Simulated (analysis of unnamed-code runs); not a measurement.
# Potential alignment for Ga_Na in NaCl, charge +1

Ga on a Na site in NaCl (Fm3̄m), in a supercell of 54 atoms by PBEsol in SIESTA. The plot shows how the electrostatic potential at each atom differs from that in the perfect host once the defect carries the charge +1, beside the potential of a point charge in the host's dielectric, repeated with the cell.

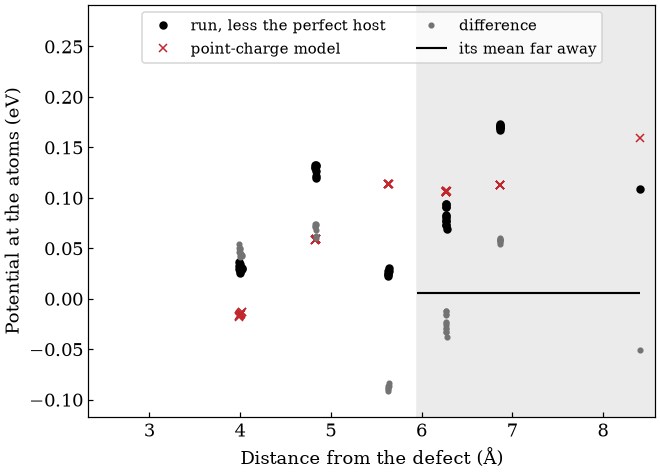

Near the defect the model needn't fit, since the charge is spread out and the atoms there have moved; far away the two should differ by a constant alone. The shaded range begins at 5.9 Å, the radius of the largest sphere that fits into the cell around the defect. Over the 21 atoms there the difference averages 0.006 eV, with a spread of 0.042 eV. The correction to the formation energy is the model's energy plus the charge times that shift: 0.334 + (+1) × (0.006) = 0.340 eV. The marks of six atoms near the defect lie partly outside the plot.

Unless a measurement is named, the values are calculated.

Measured cost of this study's runs, whether or not they are used above (SIESTA, basis DZP), all on 1 thread of Intel Xeon Platinum 8259CL at 2.50GHz (Skylake/Cascade Lake), shared host:

| run | level | formula | atoms | charge | runs | wall time |
| --- | --- | --- | --- | --- | --- | --- |
| SCF | PBEsol | NaCl | 2 | 0 | 2 | 13 s each |
| SCF | PBEsol | NaCl | 54 | 0 | 2 | 3 to 3.3 min each |
| relaxation | PBEsol | Na26GaCl27 | 54 | 0 | 1 | 16 min |
| relaxation | PBEsol, spin-polarised | Na26GaCl27 | 54 | +1 | 1 | 25 min |
| relaxation | PBEsol | Na26GaCl27 | 54 | +2 | 1 | 46 min |
| SCF | PBEsol | Na26GaCl27 | 54 | 0 | 1 | 3.8 min |
| SCF | PBEsol | Na26GaCl27 | 54 | +2 | 1 | 4.2 min |
| SCF | PBEsol, spin-polarised | Na26GaCl27 | 54 | +1 | 1 | 6.8 min |
